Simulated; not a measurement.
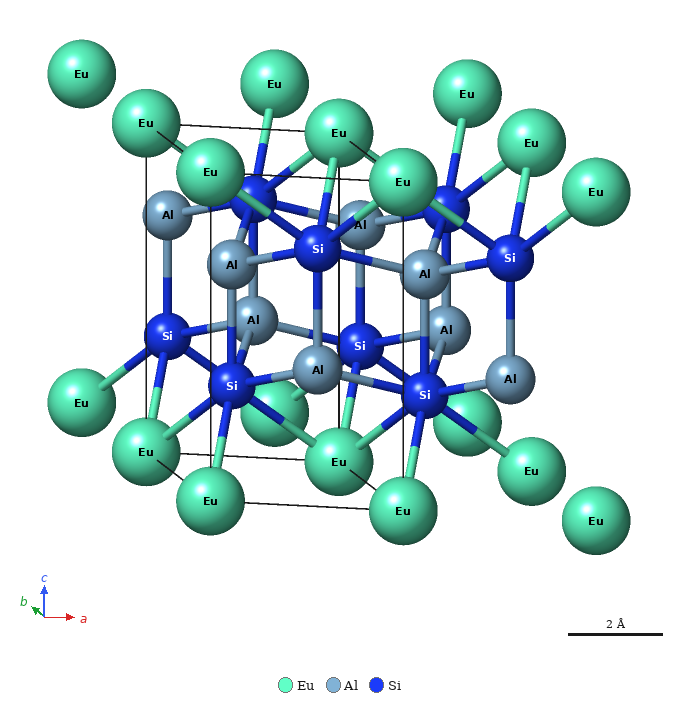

*The structure as given in the input (ball-and-stick view of the cell of the calculation, repeated 2 × 2 × 1, seen slightly off an axis). An atom can appear more than once, as a periodic image.*

Near neighbours in the periodic cell (some may lie outside the picture): Eu has 6 Si at 3.08 Å; Al has 4 Si at 2.55 to 2.68 Å; Si has 4 Al at 2.55 to 2.68 Å and 3 Eu at 3.08 Å.

## Geometry relaxation of EuAl$_{2}$Si$_{2}$ (part 1 of 3)

EuAl$_{2}$Si$_{2}$ (P-3m1, 5 atoms in the cell), computed with DFT, PBE, dispersion d3bjatm, plane waves, PAW, spin-polarised.

The structure derives from an entry of the Crystallography Open Database. Figures and captions count atoms from 1; the log counts them from 0 in places.

Log
```
Engine: dft, aarch64-unknown-linux-gnu
Pseudopotentials: kind: paw
Pseudopotential: Eu, paw, valence charge 17, recommended cutoff 420 eV (normal), Eu.paw
Pseudopotential: Al, paw, valence charge 3, recommended cutoff 420 eV (normal), Al.paw
Pseudopotential: Si, paw, valence charge 4, recommended cutoff 420 eV (normal), Si.paw
Functional definition: PBE
  parameter kappa = 0.804
  parameter beta = 0.06672455060314922
  exchange = pbe_x(kappa = kappa, mu = beta*pi^2/3)
  correlation = pbe_c(beta = beta)
Crystal: 5 atoms, lattice volume = 110.991 Å³
Basis set: ecut = 420 eV, 2083 PW (Γ), exchange–correlation on 60×60×100 points (8 copies of the dense FFT grid, shifted against one another)
Bands: 25, of which v1, the nominal top of the filled ones, is band 16 counted from 1 (15 counted from 0)
Symmetry: 12 space group operations
Space group: P-3m1 (ITA 164), of the structure as read, at distance tolerance 4.8e-5 Å
Magnetic group: BNS 164.85 (UNI 1315), of the structure as read, at distance tolerance 4.8e-5 Å
k-points: 43 of 324
Non-local potential: Eu, projectors of the file, l = 0: 3, l = 1: 2, l = 2: 2, l = 3: 3
Non-local potential: Al, projectors of the file, l = 0: 2, l = 1: 2, l = 2: 1
Non-local potential: Si, projectors of the file, l = 0: 2, l = 1: 2, l = 2: 2
PAW form: soft (Blöchl's): semilocal exchange-correlation on the pseudo side does not see the compensation charge
PAW one-centre angular grid: Eu, 590 points (default); XC on 64 Gauss nodes
PAW one-centre angular grid: Al, 110 points (default); XC on 64 Gauss nodes
PAW one-centre angular grid: Si, 110 points (default); XC on 64 Gauss nodes
Initial density: superposition of atomic densities (chi_scale 0.1, normalization cell)
Starting moments: Σ|m| = 7.38 μB on 1 of 5 sites
Initial wavefunctions: pseudopotential atomic-orbital guess
Functional: x = pbe(κ = 0.804, μ = 0.2195149727645171), c = pbe(β = 0.06672455060314922)
SCF iter   1: F=—  HF=-11114.582694 eV  |F-HF|=—  |Δ(HF+E_count)|=         —  Δρ=1.83e-1 (↑1.83e-1 ↓1.40e-1)  dr2=4.08e0  dr2_m=2.64e1  M=7.073 μB ∫|m|=7.518 μB  β_m=1.00  ethr=3.10e-3  ⟨swp⟩=6.8  Hψ=11635  notcnv=0
preconditioner: auto → Resta (q_TF=auto, 2.206 Å⁻¹)  ε∞=7.2  [insulator: Δε(μ)=0.068 eV  Ē_g=7.238 eV  σ=0.050 eV  W_gap=0.63  n_scr=22 (ndim 8)  ℏωp=18.0 eV  f_vac=0.000  D(μ)=1.09/eV (n_scr^D=2)  ε∞_Penn≈7.2]
spin=Collinear: Resta preconditioning applied to the charge; magnetization (m = ρ↑ − ρ↓) channel mixes plain (no charge-response kernel on spin).
SCF iter   2: F=—  HF=-11108.637477 eV  |F-HF|=—  |Δ(HF+E_count)|=    5.95e0  Δρ=1.82e-2 (↑1.24e-2 ↓1.82e-2)  dr2=1.00e0  dr2_m=8.27e-2  M=6.864 μB ∫|m|=7.088 μB  β_m=0.30  ethr=3.10e-3  ⟨swp⟩=3.5  Hψ=6117  notcnv=0  defer=139
preconditioner: auto → Kerker (q_TF=auto, 2.206 Å⁻¹)  [metal: Δε(μ)=0.031 eV  Ē_g=7.427 eV  σ=0.050 eV  W_gap=0.34  n_scr=22 (ndim 8)  ℏωp=18.0 eV  f_vac=0.000  D(μ)=2.60/eV (n_scr^D=22)]
spin=Collinear: Kerker preconditioning applied to the charge; magnetization (m = ρ↑ − ρ↓) channel mixes plain (no charge-response kernel on spin).
SCF iter   3: F=—  HF=-11112.490644 eV  |F-HF|=—  |Δ(HF+E_count)|=    3.85e0  Δρ=2.85e-2 (↑2.85e-2 ↓1.05e-2)  dr2=1.04e0  dr2_m=2.68e-1  M=6.978 μB ∫|m|=7.258 μB  β_m=1.00  ethr=3.10e-3  ⟨swp⟩=2.4  Hψ=4108  notcnv=0  defer=140
SCF iter   4: F=—  HF=-11114.162866 eV  |F-HF|=—  |Δ(HF+E_count)|=    1.67e0  Δρ=8.75e-2 (↑8.75e-2 ↓3.74e-3)  dr2=9.62e0  dr2_m=1.96e0  M=6.270 μB ∫|m|=6.377 μB  β_m=0.30  ethr=3.10e-3  ⟨swp⟩=3.8  Hψ=5689  notcnv=0  defer=185
SCF iter   5: F=—  HF=-11115.047248 eV  |F-HF|=—  |Δ(HF+E_count)|=   8.84e-1  Δρ=7.93e-3 (↑7.72e-3 ↓7.93e-3)  dr2=2.27e-2  dr2_m=5.87e-2  M=6.894 μB ∫|m|=7.095 μB  β_m=1.00  ethr=3.10e-3  ⟨swp⟩=3.1  Hψ=4767  notcnv=0  defer=158
SCF iter   6: F=—  HF=-11115.602349 eV  |F-HF|=—  |Δ(HF+E_count)|=   5.55e-1  Δρ=2.11e-2 (↑2.11e-2 ↓2.14e-3)  dr2=5.95e-1  dr2_m=9.70e-2  M=6.988 μB ∫|m|=7.241 μB  β_m=1.00  ethr=7.32e-5  ⟨swp⟩=3.6  Hψ=4968  notcnv=0  defer=132
SCF iter   7: F=—  HF=-11116.077767 eV  |F-HF|=—  |Δ(HF+E_count)|=   4.75e-1  Δρ=1.53e-2 (↑1.53e-2 ↓2.88e-3)  dr2=3.62e-1  dr2_m=4.64e-2  M=6.975 μB ∫|m|=7.205 μB  β_m=1.00  ethr=7.32e-5  ⟨swp⟩=3.1  Hψ=5064  notcnv=0  defer=141
SCF iter   8: F=—  HF=-11116.234338 eV  |F-HF|=—  |Δ(HF+E_count)|=   1.57e-1  Δρ=4.50e-3 (↑4.50e-3 ↓1.80e-3)  dr2=3.88e-2  dr2_m=4.04e-3  M=6.925 μB ∫|m|=7.133 μB  β_m=1.00  ethr=7.32e-5  ⟨swp⟩=3.5  Hψ=4747  notcnv=0  defer=142
SCF iter   9: F=—  HF=-11116.301952 eV  |F-HF|=—  |Δ(HF+E_count)|=   6.76e-2  Δρ=3.19e-3 (↑3.19e-3 ↓8.37e-4)  dr2=1.83e-2  dr2_m=1.92e-3  M=6.920 μB ∫|m|=7.129 μB  β_m=0.30  ethr=7.32e-5  ⟨swp⟩=2.3  Hψ=3789  notcnv=0  defer=166
Mixer restart at iter 9: flushing history
spin-set hold released at iteration 9 (site moments contracting): the magnetisation degrees of freedom join the quasi-Newton model from the next iteration; the mixer history was flushed
SCF iter  10: F=—  HF=-11116.325203 eV  |F-HF|=—  |Δ(HF+E_count)|=   2.33e-2  Δρ=3.39e-3 (↑3.39e-3 ↓6.79e-4)  dr2=7.82e-3  dr2_m=4.07e-3  M=6.892 μB ∫|m|=7.090 μB  β_m=0.33  ethr=5.89e-5  ⟨swp⟩=2.8  Hψ=3871  notcnv=0  defer=165
SCF iter  11: F=—  HF=-11116.338871 eV  |F-HF|=—  |Δ(HF+E_count)|=   1.37e-2  Δρ=3.90e-3 (↑3.90e-3 ↓6.68e-4)  dr2=2.43e-2  dr2_m=2.95e-3  M=6.926 μB ∫|m|=7.137 μB  β_m=0.14  ethr=2.52e-5  ⟨swp⟩=2.5  Hψ=3760  notcnv=0  defer=168  recentre
SCF iter  12: F=—  HF=-11116.338767 eV  |F-HF|=—  |Δ(HF+E_count)|=   1.04e-4  Δρ=1.35e-3 (↑1.35e-3 ↓5.47e-4)  dr2=6.47e-4  dr2_m=8.90e-4  M=6.902 μB ∫|m|=7.103 μB  β_m=0.53  ethr=2.52e-5  ⟨swp⟩=2.6  Hψ=3170  notcnv=0  defer=170
SCF iter  13: F=—  HF=-11116.348061 eV  |F-HF|=—  |Δ(HF+E_count)|=   9.29e-3  Δρ=7.86e-4 (↑7.86e-4 ↓5.34e-5)  dr2=6.85e-4  dr2_m=1.55e-4  M=6.903 μB ∫|m|=7.106 μB  β_m=0.77  ethr=2.09e-6  ⟨swp⟩=2.1  Hψ=4099  notcnv=0  defer=169
SCF iter  14: F=—  HF=-11116.348013 eV  |F-HF|=—  |Δ(HF+E_count)|=   4.79e-5  Δρ=7.83e-5 (↑7.83e-5 ↓3.43e-5)  dr2=1.44e-5  dr2_m=7.01e-7  M=6.905 μB ∫|m|=7.111 μB  β_m=0.75  ethr=2.09e-6  ⟨swp⟩=1.1  Hψ=2020  notcnv=0  defer=169
SCF iter  15: F=—  HF=-11116.348007 eV  |F-HF|=—  |Δ(HF+E_count)|=   5.75e-6  Δρ=5.84e-5 (↑5.84e-5 ↓1.20e-5)  dr2=5.53e-6  dr2_m=8.84e-7  M=6.906 μB ∫|m|=7.112 μB  β_m=0.87  ethr=4.64e-8  ⟨swp⟩=1.6  Hψ=2473  notcnv=0  defer=168
SCF iter  16: F=—  HF=-11116.348008 eV  |F-HF|=—  |Δ(HF+E_count)|=   4.71e-7  Δρ=1.40e-5 (↑1.40e-5 ↓5.60e-6)  dr2=6.51e-7  dr2_m=4.78e-8  M=6.905 μB ∫|m|=7.112 μB  β_m=0.78  ethr=1.78e-8  ⟨swp⟩=1.1  Hψ=1989  notcnv=0  defer=168
iter 17 did not close the SCF: its close was put off until two iterations running show no level that it waits for move by more than its bar (scf_convergence_deferred on its scf_iter line)
SCF iter  17: F=-11116.348008 eV  HF=-11116.348008 eV  |F-HF|=2.96e-8  |Δ(HF+E_count)|=   1.26e-7  Δρ=2.90e-6 (↑2.90e-6 ↓1.72e-6)  dr2=5.16e-8  dr2_m=2.40e-9  M=6.905 μB ∫|m|=7.112 μB  β_m=0.81  ethr=3.23e-10  ⟨swp⟩=11.6  Hψ=11261  notcnv=0
iter 18 did not close the SCF: its close was put off until two iterations running show no level that it waits for move by more than its bar (scf_convergence_deferred on its scf_iter line)
SCF iter  18: F=-11116.348008 eV  HF=-11116.348008 eV  |F-HF|=4.86e-9  |Δ(HF+E_count)|=   8.09e-9  Δρ=1.46e-6 (↑1.46e-6 ↓5.83e-7)  dr2=5.59e-9  dr2_m=7.31e-10  M=6.905 μB ∫|m|=7.112 μB  β_m=0.88  ethr=1.66e-10  ⟨swp⟩=2.0  Hψ=6198  notcnv=0
SCF iter  19: F=-11116.348008 eV  HF=-11116.348008 eV  |F-HF|=6.29e-10  |Δ(HF+E_count)|=  3.27e-11  Δρ=5.94e-7 (↑5.94e-7 ↓1.52e-7)  dr2=7.00e-10  dr2_m=8.50e-11  M=6.905 μB ∫|m|=7.112 μB  ethr=1.80e-11  ⟨swp⟩=1.8  Hψ=5048  notcnv=0
SCF 1 converged in 19 iterations: F = -11116.348008 eV  dr2 = 7.00e-10
  greatest PAW one-centre occupation: 1.000 electrons in one spin orbital (limit 2), on the Eu atom at site 0 (counted from 0), in its partial waves of l = 0
relax step   1: F+E_penalty+E_count = -11116.34800796 eV  Δ(F+E_penalty+E_count) = +0.000e0 eV  max|allowed force component| = 4.375e-1 eV/Å  Δτ_max = 0.0000 Å  P = -4.523 GPa  Ω = 110.991 Å³  (19 SCF iters, dr2 threshold 1.00e-7 eV, accepted)
Crystal: 5 atoms, lattice volume = 102.827 Å³
Basis set: ecut = 420 eV, 1991 PW (Γ), exchange–correlation on 60×60×100 points (8 copies of the dense FFT grid, shifted against one another)
Initial density: handed on by an earlier stage of this run
Starting moments: Σ|m| = 7.38 μB on 1 of 5 sites; this step starts from the density that it was given
Initial wavefunctions: those handed on with the density
iter 1 solved again at ethr=4.07e-4 eV; its pass at ethr=3.10e-3 eV (dr2=1.26e-1 eV) is discarded
SCF iter   1: F=—  HF=-11116.477464 eV  |F-HF|=—  |Δ(HF+E_count)|=         —  Δρ=8.57e-3 (↑8.57e-3 ↓8.26e-3)  dr2=1.29e-1  dr2_m=3.08e-2  M=6.821 μB ∫|m|=7.027 μB  β_m=0.30  ethr=4.07e-4  ⟨swp⟩=1.2  Hψ=13825  notcnv=0
preconditioner: auto → Kerker (q_TF=auto, 2.234 Å⁻¹)  [metal: Δε(μ)=0.005 eV  Ē_g=8.006 eV  σ=0.050 eV  W_gap=0.05  n_scr=22 (ndim 8)  ℏωp=18.7 eV  f_vac=0.000  D(μ)=2.36/eV (n_scr^D=22)]
spin=Collinear: Kerker preconditioning applied to the charge; magnetization (m = ρ↑ − ρ↓) channel mixes plain (no charge-response kernel on spin).
SCF iter   2: F=—  HF=-11116.499572 eV  |F-HF|=—  |Δ(HF+E_count)|=   2.21e-2  Δρ=1.56e-2 (↑1.56e-2 ↓5.82e-3)  dr2=1.84e-1  dr2_m=1.03e-1  M=6.939 μB ∫|m|=7.167 μB  β_m=0.24  ethr=4.07e-4  ⟨swp⟩=3.7  Hψ=4543  notcnv=0  defer=3
SCF iter   3: F=—  HF=-11116.486809 eV  |F-HF|=—  |Δ(HF+E_count)|=   1.28e-2  Δρ=5.50e-3 (↑4.84e-3 ↓5.50e-3)  dr2=1.77e-2  dr2_m=2.32e-2  M=6.866 μB ∫|m|=7.087 μB  β_m=0.18  ethr=4.07e-4  ⟨swp⟩=3.1  Hψ=3880  notcnv=0  defer=59
SCF iter   4: F=—  HF=-11116.495145 eV  |F-HF|=—  |Δ(HF+E_count)|=   8.34e-3  Δρ=3.67e-3 (↑3.01e-3 ↓3.67e-3)  dr2=9.84e-3  dr2_m=9.27e-3  M=6.860 μB ∫|m|=7.079 μB  β_m=0.45  ethr=5.71e-5  ⟨swp⟩=2.0  Hψ=2328  notcnv=0  defer=70
SCF iter   5: F=—  HF=-11116.501169 eV  |F-HF|=—  |Δ(HF+E_count)|=   6.02e-3  Δρ=3.68e-4 (↑3.68e-4 ↓2.17e-4)  dr2=7.11e-4  dr2_m=2.33e-5  M=6.855 μB ∫|m|=7.072 μB  β_m=0.57  ethr=3.18e-5  ⟨swp⟩=2.0  Hψ=4080  notcnv=0  defer=70
SCF iter   6: F=—  HF=-11116.501171 eV  |F-HF|=—  |Δ(HF+E_count)|=   2.17e-6  Δρ=5.63e-4 (↑5.63e-4 ↓9.92e-5)  dr2=5.15e-4  dr2_m=6.65e-5  M=6.856 μB ∫|m|=7.071 μB  β_m=0.70  ethr=2.29e-6  ⟨swp⟩=1.0  Hψ=2079  notcnv=0  defer=70
SCF iter   7: F=—  HF=-11116.501157 eV  |F-HF|=—  |Δ(HF+E_count)|=   1.43e-5  Δρ=1.28e-4 (↑1.28e-4 ↓4.43e-5)  dr2=3.97e-5  dr2_m=2.81e-6  M=6.853 μB ∫|m|=7.067 μB  β_m=0.84  ethr=1.66e-6  ⟨swp⟩=1.0  Hψ=2081  notcnv=0  defer=70
SCF iter   8: F=—  HF=-11116.501165 eV  |F-HF|=—  |Δ(HF+E_count)|=   8.24e-6  Δρ=1.26e-4 (↑1.26e-4 ↓1.19e-5)  dr2=1.67e-5  dr2_m=3.70e-6  M=6.851 μB ∫|m|=7.065 μB  β_m=0.92  ethr=1.28e-7  ⟨swp⟩=2.5  Hψ=3160  notcnv=0  defer=70
SCF iter   9: F=—  HF=-11116.501166 eV  |F-HF|=—  |Δ(HF+E_count)|=   7.63e-7  Δρ=1.17e-4 (↑1.17e-4 ↓6.92e-6)  dr2=1.51e-5  dr2_m=3.11e-6  M=6.851 μB ∫|m|=7.065 μB  β_m=0.84  ethr=5.40e-8  ⟨swp⟩=1.0  Hψ=2063  notcnv=0  defer=70
iter 10 did not close the SCF: its close was put off until two iterations running show no level that it waits for move by more than its bar (scf_convergence_deferred on its scf_iter line)
SCF iter  10: F=-11116.501164 eV  HF=-11116.501164 eV  |F-HF|=3.24e-9  |Δ(HF+E_count)|=   1.19e-6  Δρ=1.97e-6 (↑1.97e-6 ↓1.58e-6)  dr2=1.42e-8  dr2_m=7.82e-10  M=6.852 μB ∫|m|=7.065 μB  β_m=0.87  ethr=1.61e-9  ⟨swp⟩=8.2  Hψ=10586  notcnv=0
iter 11 did not close the SCF: its close was put off until two iterations running show no level that it waits for move by more than its bar (scf_convergence_deferred on its scf_iter line)
SCF iter  11: F=-11116.501164 eV  HF=-11116.501164 eV  |F-HF|=5.32e-8  |Δ(HF+E_count)|=   1.06e-8  Δρ=7.02e-6 (↑7.02e-6 ↓6.47e-7)  dr2=5.49e-8  dr2_m=1.17e-8  M=6.852 μB ∫|m|=7.066 μB  β_m=0.87  ethr=4.59e-11  ⟨swp⟩=1.2  Hψ=6025  notcnv=0
SCF iter  12: F=-11116.501164 eV  HF=-11116.501164 eV  |F-HF|=3.13e-10  |Δ(HF+E_count)|=   2.76e-9  Δρ=1.08e-6 (↑1.08e-6 ↓3.02e-7)  dr2=1.35e-9  dr2_m=2.90e-10  M=6.852 μB ∫|m|=7.065 μB  ethr=4.59e-11  ⟨swp⟩=1.6  Hψ=5065  notcnv=0
the search or the solves at the SCF's close seem to have found levels that the self-consistency loop had missed (the run counts 2). By its estimate they hold under 1e-12 electrons; where the run keeps them, the occupations were computed again with them
SCF 2 converged in 12 iterations: F = -11116.501164 eV  dr2 = 1.35e-9
```

Run time: the run behind this (5 atoms in its input) took 18 s of wall time on 8 threads of Arm Neoverse V1, with a peak memory of 0.66 GiB. Command: `dft run input.yaml --threads 8 --pin off --max-ram 14336MiB --backend cpu --events-out ev --progress --plain --runs-dir out`. The host was shared, and the program was a development build.
